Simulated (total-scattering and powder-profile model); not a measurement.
# Pair distribution function of PbMoO₄

Wulfenite (PbMoO₄), tetragonal, space group I4₁/a (No. 88); a = 5.431 Å and c = 12.107 Å. G(r) = 4πr(ρ(r) − ρ₀) was simulated for neutrons from the atoms' positions and thermal motion, cut at Q = 25 Å⁻¹ as a measurement would be.

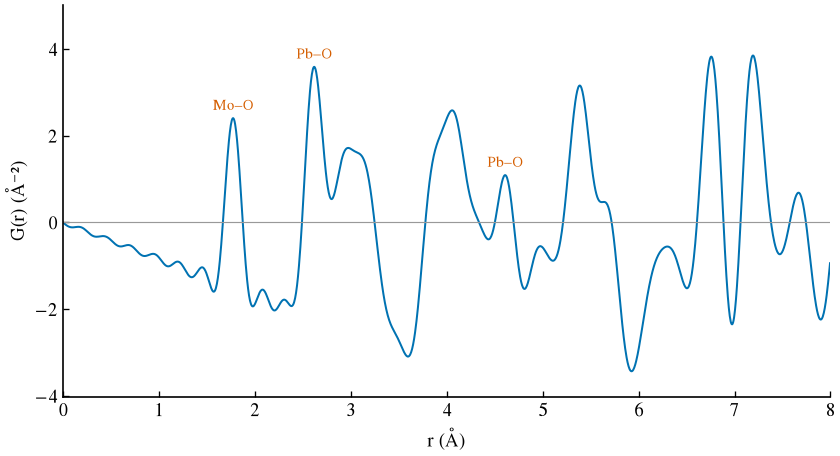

The first peak, at 1.77 Å, comes from Mo–O pairs: in the structure Mo has four O neighbours at 1.77 Å. Next come Pb–O pairs at 2.62 Å. Below the first distance there are no pairs, so G(r) falls along −4πρ₀r, here with ρ₀ = 0.067 atoms/Å³; the ripples on that line and between the peaks come from the cut at Q = 25 Å⁻¹.
